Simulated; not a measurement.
**BaZrO3: single-point calculation**

BaZrO3 (Pm-3m, 5 atoms in the cell), computed with DFT PBE, scalar-relativistic, plane waves, PAW, no spin polarisation.

The structure derives from an entry of the Crystallography Open Database.

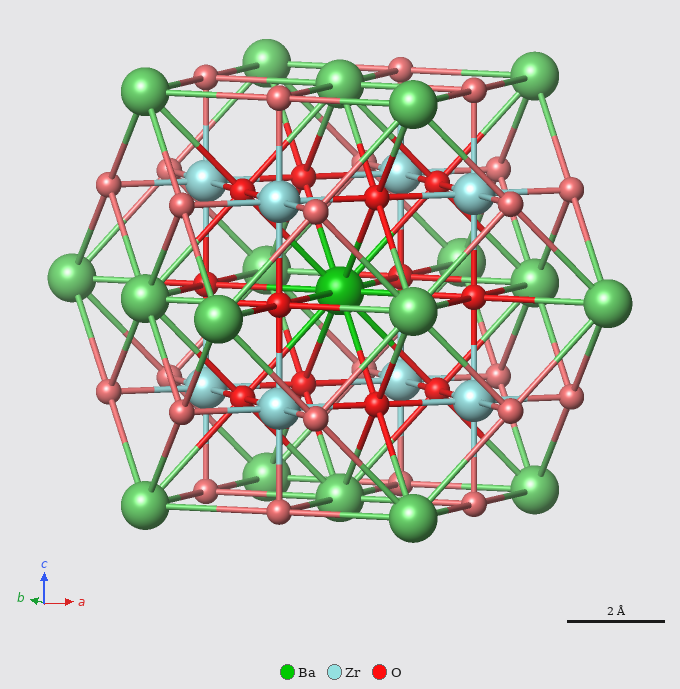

**Figure 1.** The structure as given in the input (ball-and-stick view of the cell of the calculation, seen slightly off an axis; neighbours outside the cell are drawn fainter).

Input file:
```yaml
crystal:
  lattice:
    - [4.2938256436, 0.0, 0.0]
    - [0.0, 4.2938256436, 0.0]
    - [0.0, 0.0, 4.2938256436]
  atoms:
    - { symbol: Ba, position: [0.5, 0.5, 0.5] }
    - { symbol: Zr, position: [0.0, 0.0, 0.0] }
    - { symbol: O, position: [0.5, 0.0, 0.0] }
    - { symbol: O, position: [0.0, 0.5, 0.0] }
    - { symbol: O, position: [0.0, 0.0, 0.5] }
basis:
  ecutwfc: 520.0
kpoints:
  mp_grid: { grid: [6, 6, 6] }
hamiltonian:
  xc: pbe
scf:
  occupations: { method: gaussian, width: 0.05 }
output:
  forces: true
  stress: true
  eigenvalues: true
```

Machine: 1 thread of AMD EPYC (Zen 5), 450 GiB of memory available, shared host.

Launch command:
```bash
dft run input.yaml --threads 1 --pin off --max-ram 2048MiB --backend cpu --events-out ev --progress --plain --runs-dir out
```

Log:
```
Engine: dft, x86_64-unknown-linux-gnu
Pseudopotentials: kind: paw
Pseudopotential: Ba, paw, valence charge 10, recommended cutoff 420 eV (normal), Ba.paw
Pseudopotential: Zr, paw, valence charge 12, recommended cutoff 420 eV (normal), Zr.paw
Pseudopotential: O, paw, valence charge 6, recommended cutoff 420 eV (normal), O.paw
Functional definition: PBE
  parameter kappa = 0.804
  parameter beta = 0.06672455060314922
  exchange = pbe_x(kappa = kappa, mu = beta*pi^2/3)
  correlation = pbe_c(beta = beta)
Crystal: 5 atoms, lattice volume = 79.165 Å³
Basis set: ecut = 520 eV, 2103 PW (Γ), exchange–correlation on 64×64×64 points (8 copies of the dense FFT grid, shifted against one another)
Bands: 25, of which v1, the nominal top of the filled ones, is band 20 counted from 1 (19 counted from 0)
Symmetry: 48 space group operations
Space group: Pm-3m (ITA 221), of the structure as read, at distance tolerance 4.3e-5 Å
k-points: 20 of 216
Non-local potential: Ba, projectors of the file, l = 0: 3, l = 1: 2, l = 2: 2, l = 3: 2
Non-local potential: Zr, projectors of the file, l = 0: 3, l = 1: 2, l = 2: 2, l = 3: 2
Non-local potential: O, projectors of the file, l = 0: 2, l = 1: 2, l = 2: 1
PAW form: soft (Blöchl's): semilocal exchange-correlation on the pseudo side does not see the compensation charge
PAW one-centre angular grid: Ba, 194 points (default); XC on 64 Gauss nodes
PAW one-centre angular grid: Zr, 590 points (default); XC on 64 Gauss nodes
PAW one-centre angular grid: O, 110 points (default); XC on 64 Gauss nodes
Initial density: superposition of atomic densities (neutral atoms: chi_scale 0, normalization atom), corrected by the library's trained network
Initial wavefunctions: pseudopotential atomic-orbital guess
Functional: x = pbe(κ = 0.804, μ = 0.2195149727645171), c = pbe(β = 0.06672455060314922)
SCF iter   1: F=—  HF=-11844.636716 eV  |F-HF|=—  |Δ(HF+E_count)|=         —  Δρ=8.82e-4  dr2=1.26e-4  ethr=1.77e-3  ⟨swp⟩=7.7  Hψ=2715  notcnv=0
preconditioner: auto → Resta (q_TF=auto, 2.435 Å⁻¹)  ε∞=4.8  [insulator: Δε(μ)=3.060 eV  Ē_g=11.772 eV  σ=0.050 eV  W_gap=1.00  n_scr=18 (ndim 8)  ℏωp=22.9 eV  f_vac=0.001  D(μ)=0.00/eV (n_scr^D=0)  ε∞_Penn≈4.8]
SCF iter   2: F=—  HF=-11844.636773 eV  |F-HF|=—  |Δ(HF+E_count)|=   5.65e-5  Δρ=6.11e-4  dr2=1.66e-4  ethr=3.14e-7  ⟨swp⟩=2.1  Hψ=1063  notcnv=0
SCF iter   3: F=—  HF=-11844.636764 eV  |F-HF|=—  |Δ(HF+E_count)|=   9.36e-6  Δρ=2.94e-4  dr2=1.17e-5  ethr=3.14e-7  ⟨swp⟩=2.0  Hψ=741  notcnv=0  defer=2
SCF iter   4: F=—  HF=-11844.636257 eV  |F-HF|=—  |Δ(HF+E_count)|=   5.07e-4  Δρ=1.10e-4  dr2=2.28e-6  ethr=2.92e-8  ⟨swp⟩=2.0  Hψ=875  notcnv=0  defer=2
SCF iter   5: F=—  HF=-11844.636260 eV  |F-HF|=—  |Δ(HF+E_count)|=   3.14e-6  Δρ=3.22e-5  dr2=6.20e-7  ethr=5.69e-9  ⟨swp⟩=3.0  Hψ=1013  notcnv=0  defer=2
SCF iter   6: F=-11844.636260 eV  HF=-11844.636260 eV  |F-HF|=8.05e-8  |Δ(HF+E_count)|=   9.01e-9  Δρ=1.04e-5  dr2=9.50e-8  ethr=2.50e-10  ⟨swp⟩=6.8  Hψ=2328  notcnv=0
SCF 1 converged in 6 iterations: F = -11844.636260 eV  dr2 = 9.50e-8
  greatest PAW one-centre occupation: 0.995 electrons in one spin orbital (limit 2), on the Zr atom at site 1 (counted from 0), in its partial waves of l = 0
```

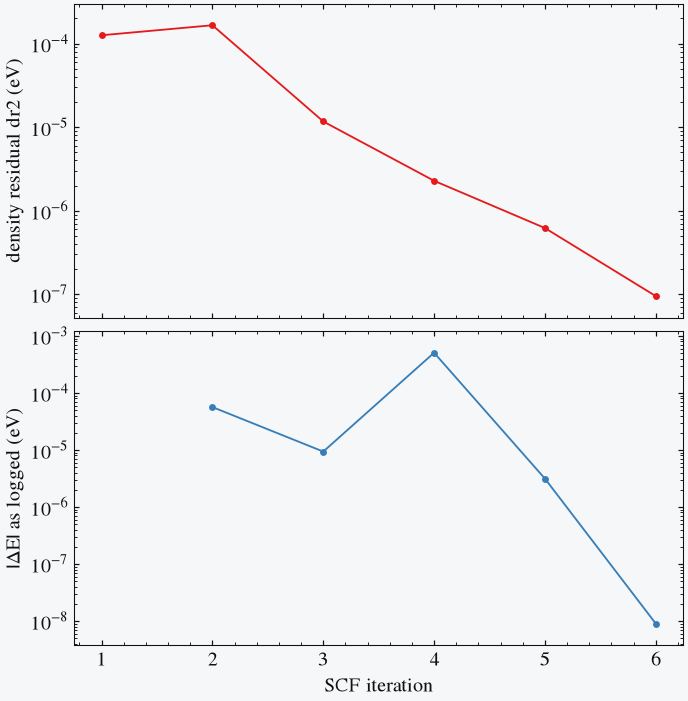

**Figure 2.** Convergence of the self-consistent field: density residual dr2 and size of the energy change against the SCF iteration. The residual falls almost steadily, with no more than small rises.

```
SCF converged after 6 iterations
Free energy (F): -11844.636260 eV
Harris-Foulkes:  -11844.636260 eV  (|F-HF|=8.05e-8)
Internal energy: -11844.636260 eV  (E = F + TS)
E sigma→0 (E₀):  -11844.636260 eV
Fermi energy:    10.443092 eV
--- Per-component energies (eV) ---
  E_band       = -131.078848
  E_kinetic    = 1024.707972
  E_local      = -2021.616821  (includes V_loc(G=0)·N_el)
  E_nonlocal   = 275.973225
  E_hartree    = 711.171831
  E_xc         = -553.721622
  E_vxc        = -612.277240  (∫ρ·V_xc dr)
  E_paw        = -8651.671582  (= ΣΔE_a)
  E_vpaw       = -220.201445  (= ΣTr[D̂ρ^β])
  E_aug_tail   = 0.002274  (compensation charges beyond the density's cutoff)
  E_ewald      = -2629.481536
  E_smearing   = -0.000000  (= −TS)
  E_closure    = -0.000000  (closes the sum)
  Σ components = -11844.636260   (vs F -11844.636260, Δ=0.00e0)
--- Forces (eV/Å), atoms counted from 1 ---
  atom   1  Ba     0.00000000    -0.00000000     0.00000000
  atom   2  Zr    -0.00000000     0.00000000     0.00000000
  atom   3  O      0.00000000    -0.00000000     0.00000000
  atom   4  O      0.00000000     0.00000000     0.00000000
  atom   5  O      0.00000000     0.00000000     0.00000000
  max |Σ_I F_I| component: 2.77e-29 eV/Å
--- Stress (GPa, compression-positive) ---
       -6.328593      -0.000000       0.000000
        0.000000      -6.328593       0.000000
       -0.000000       0.000000      -6.328593
  P = ⅓ Tr σ = -6.3286 GPa (-63.286 kbar)
--- Band table (eV; the first three rows and the last of 20) ---
  k-point 0: bands = ["-38.5278", "-16.5998", "-16.5998", "-16.5998", "-16.5129", "-7.3004", "-6.9879", "-6.9879", "-1.6392", "-1.6392", "-1.6392", "7.3847", "7.3847", "7.3847", "8.0141", "8.0141", "8.0141", "8.6429", "8.6429", "8.6429", "11.9756", "11.9756", "11.9756", "13.5476", "13.5476"]
  k-point 1: bands = ["-38.5273", "-16.6838", "-16.5986", "-16.5986", "-16.4622", "-7.2907", "-6.9836", "-6.8551", "-1.6254", "-1.6254", "-1.6048", "6.9688", "7.3257", "7.3257", "7.7944", "7.7944", "7.8549", "8.0704", "8.5544", "8.5544", "12.0468", "12.5100", "12.5100", "13.9192", "13.9406"]
  k-point 2: bands = ["-38.5263", "-16.7960", "-16.5962", "-16.5962", "-16.4144", "-7.3534", "-6.9750", "-6.4849", "-1.5975", "-1.5975", "-1.5365", "5.9529", "7.1883", "7.1883", "7.4354", "7.4354", "7.4445", "7.5731", "8.4396", "8.4396", "12.2040", "13.5719", "13.5719", "14.6998", "14.7959"]
  k-point 19: bands = ["-38.5218", "-16.7609", "-16.7609", "-16.7609", "-16.4221", "-6.2879", "-6.2879", "-6.2879", "-2.0115", "-2.0115", "-2.0115", "5.4081", "5.4081", "5.4767", "6.4666", "6.4666", "6.4666", "8.9106", "8.9106", "8.9106", "14.6904", "14.6904", "14.6904", "15.2990", "15.2990"]
```

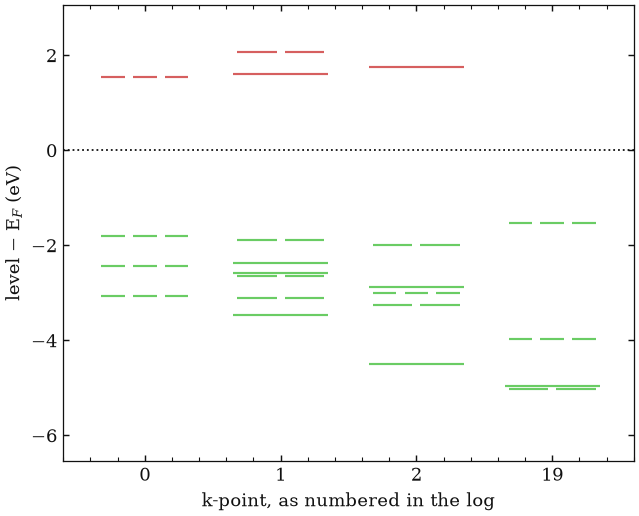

**Figure 3.** Kohn–Sham levels near the Fermi level (dotted) at the few k-points that the log prints; levels within 0.02 eV of each other stand side by side. Among these points the highest filled and lowest empty levels are 3.06 eV apart, which is the gap on the mesh.

Summary:

| quantity | value |
| --- | --- |
| outcome | converged |
| space group (tolerance 0.01 Å) | Pm-3m (221) |
| electrons treated | 40 |
| free energy | −11844.6363 eV |
| Fermi energy | 10.443 eV |
| gap on the k-point mesh | 3.07 eV |
| pressure | −6.33 GPa |
| largest force (length of the vector) | under 0.001 eV/Å |
| wall time | 1.5 s |
| peak memory | 0.44 GiB |

The cell is under a tension of 6.3 GPa at this level, so it is not at its equilibrium volume.
